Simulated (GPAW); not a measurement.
The Li K edge of atom 4 in LiAl3 (Pm-3m), with 12 Al at 2.83 Å (cuboctahedral, site symmetry m-3m), was computed in 3 ways: excited-electron core hole (neutral cell), half core hole and no core hole. Program and functional: GPAW, LDA, Gaussian full width 0.9 eV up to 4 eV, rising linearly to 3.5 eV at 25 eV; cells of 4 and 16 atoms (the run without a hole in the smaller).

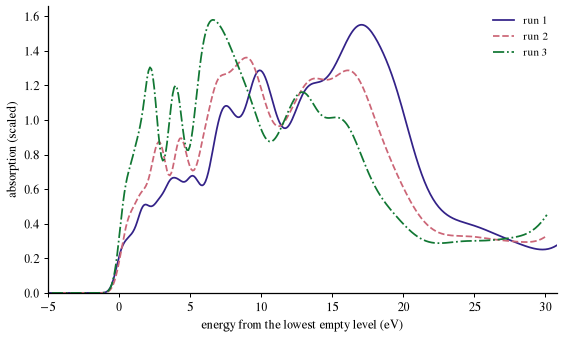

Each run is counted from its own lowest empty level or Fermi level and scaled to a mean of 1 over its first 20 eV.

Question: Which run is which?

Run 1: no core hole (area from −2 to 6 eV 3.3, main maxima 5.2 eV (0.68), 7.6 eV (1.08), 9.9 eV (1.29) and 17.1 eV (1.55)). Run 2: half core hole (area from −2 to 6 eV 4.1, main maxima 2.8 eV (0.87), 4.4 eV (0.89), 9.0 eV (1.36) and 16.1 eV (1.29)). Run 3: excited-electron core hole (neutral cell) (area from −2 to 6 eV 5.9, main maxima 2.2 eV (1.30), 4.0 eV (1.20), 6.6 eV (1.58) and 12.9 eV (1.16)). With each curve scaled to its own mean, the area from −2 to 6 eV with the hole is 5.9 against 3.3, and the centre of weight from −1 to 20 eV moves by -2.5 eV: the hole pulls the absorber's empty states down.

Measured cost of this study's runs, whether or not they are used above (GPAW, LDA, LiAl3, cutoff 500 eV), all on 4 MPI ranks of Arm Neoverse V2, shared host:

| run | atoms | k-mesh | spectrum's k-mesh | empty bands | core hole | wall time |
| --- | --- | --- | --- | --- | --- | --- |
| SCF | 4 | 6×6×6 | – | – | – | 3.3 s |
| core-level spectrum | 4 | 9×9×9 | 8×8×8 | 41 | – | 12 s |
| core-level spectrum | 16 | 5×5×5 | 6×6×6 | 154 | XCH | 2.3 min |
| core-level spectrum | 16 | 5×5×5 | 6×6×6 | 154 | HCH | 2.3 min |

[Hosts, paths, dates, database ids (printed as entryN), source tags and the programs' standing remarks are cut or masked in the printed files.]

[Lists of maxima count a maximum above −3 eV only where it reaches 4 % of the highest in the window and stands out from its surroundings by 2 % of it (1.5 % where it reaches 55 %); shoulders and weaker maxima are passed over, and of the rest the first, up to two pre-edge ones and the few strongest are named.]
